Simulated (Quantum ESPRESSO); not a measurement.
# Na₂S: valence photoemission at four photon energies

Na₂S in the cubic space group Fm3̄m, with a = 6.547 Å. Calculated in Quantum ESPRESSO with the PBE functional (a plane-wave cutoff of 544 eV and 8 × 8 × 8 k-points). Each shell's density of states is weighted with its atomic cross section and its angular factor (linearly polarised light, analyser at 0°) and broadened (Gaussian of 0.45 eV, Lorentzian of 0.2 eV).

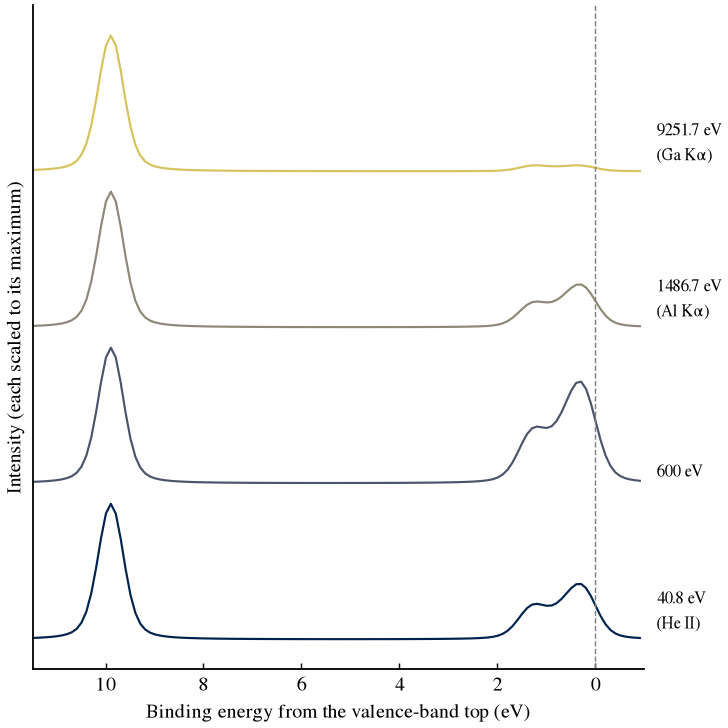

Shares of the plotted intensity:

| photon energy | S 3s (%) | S 3p (%) |
| --- | --- | --- |
| 40.8 eV (He II) | 56 | 38 |
| 600 eV | 43 | 55 |
| 1486.7 eV (Al Kα) | 64 | 34 |
| 9251.7 eV (Ga Kα) | 92 | 6 |

The strongest peak in the plot stays near 9.9 eV at every photon energy. S 3s gives 56 % of the plotted intensity at 40.8 eV and 92 % at 9251.7 eV. Another strong line lies outside the plot: Na 2p at 22.2 eV (with 40.8, 600 and 1486.7 eV photons).

The levels are Kohn–Sham ones, so measured peaks can lie elsewhere, and satellites and background are missing.

Measured cost of this study's runs, whether or not they are used above (PBE, Na2S, 3 atoms, k-mesh 8×8×8, cutoff 544.2 eV), all on 2 MPI ranks of Arm Neoverse V1, shared host:

| program | run | wall time |
| --- | --- | --- |
| Quantum ESPRESSO's pw.x | SCF | 14 s |
| Quantum ESPRESSO's projwfc.x | projections | 1.1 s |

Each time is that of one step. Some steps read the files of earlier runs, which need not all be listed here.

[This study's Quantum ESPRESSO runs used version 7.5.]
